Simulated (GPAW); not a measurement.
SnO2 (Cassiterite), treated twice.

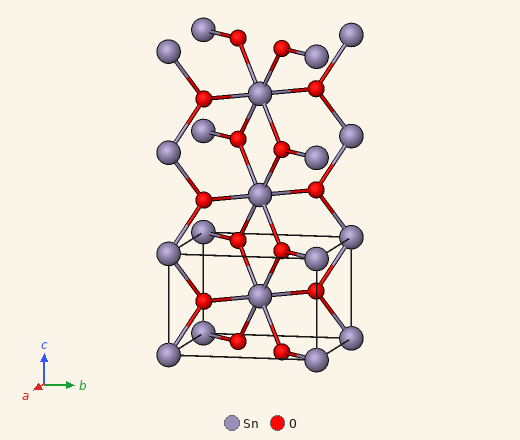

The structure (tin purple, oxygen red). 1×1×3 cells are drawn. Some periodic images of atoms are drawn too.

```cif
data_structure
_symmetry_space_group_name_H-M 'P 1'
_symmetry_Int_Tables_number 1
_cell_length_a 4.7380
_cell_length_b 4.7380
_cell_length_c 3.1865
_cell_angle_alpha 90.000
_cell_angle_beta 90.000
_cell_angle_gamma 90.000
_cell_volume 71.53
loop_
_atom_site_label
_atom_site_type_symbol
_atom_site_fract_x
_atom_site_fract_y
_atom_site_fract_z
_atom_site_occupancy
Sn1 Sn 0.00000 0.00000 0.00000 1
Sn2 Sn 0.50000 0.50000 0.50000 1
O3 O 0.30710 0.30710 0.00000 1
O4 O 0.19290 0.80710 0.50000 1
O5 O 0.69290 0.69290 0.00000 1
O6 O 0.80710 0.19290 0.50000 1
```

The cell and positions come from the Crystallography Open Database and are kept as given unless a step says otherwise.

The first (GPAW, one-shot HSE06 on PBE, PAW, 4×4×6 mesh, static) moved the gap on the mesh from 1.31 eV to 3.05 eV.

Question: What gap does the second give (GPAW, G0W0 on PBE, extrapolated in the cutoff, PAW, 4×4×6 mesh, screening to 200 eV, Godby-Needs plasmon pole)?

3.27 eV, that is +0.22 eV from the first. The hybrid holds a fixed share of exchange, while G0W0 computes the screening of this system.

These stock PAW sets were not made for GW.

In the G0W0, extrapolated in the cutoff run levels were corrected at 1 k point alone, so a gap called «on the mesh» is the least over those, and an edge elsewhere would be missed.

Measured cost of this study's runs, whether or not they are used above (GPAW, SnO2, 6 atoms, cutoff 600 eV), all on 8 MPI ranks of Arm Neoverse V2, shared host:

| run | level | k-mesh | bands | screening cutoff | frequencies | wall time |
| --- | --- | --- | --- | --- | --- | --- |
| SCF | PBE | 6×6×8 | – | – | – | 25 s |
| states at fixed density | PBE | 4×4×6 | 469 | – | – | 60 s |
| hybrid levels | HSE06 on PBE | 4×4×6 | – | – | – | 3.2 s |
| G0W0 | PBE | 4×4×6 | – | 200 eV | plasmon pole | 22 min |

Each time is that of one step. Some steps read the files of earlier runs, which need not all be listed here.

[Paths, hosts, dates, memory and timing lines, banners, echoed tables and standing remarks are left out of the program output.]

[Logs are printed without paths, hosts, clocks, repeated set-up lines and the standing remarks that a program may print on its own settings, such as how far it seeks lower states.]

[Runs of the session that timed out or met a known fault of the program may be left out.]

[Hosts, paths, dates, database ids (printed as entryN), source tags and the programs' standing remarks are cut or masked in the printed files.]
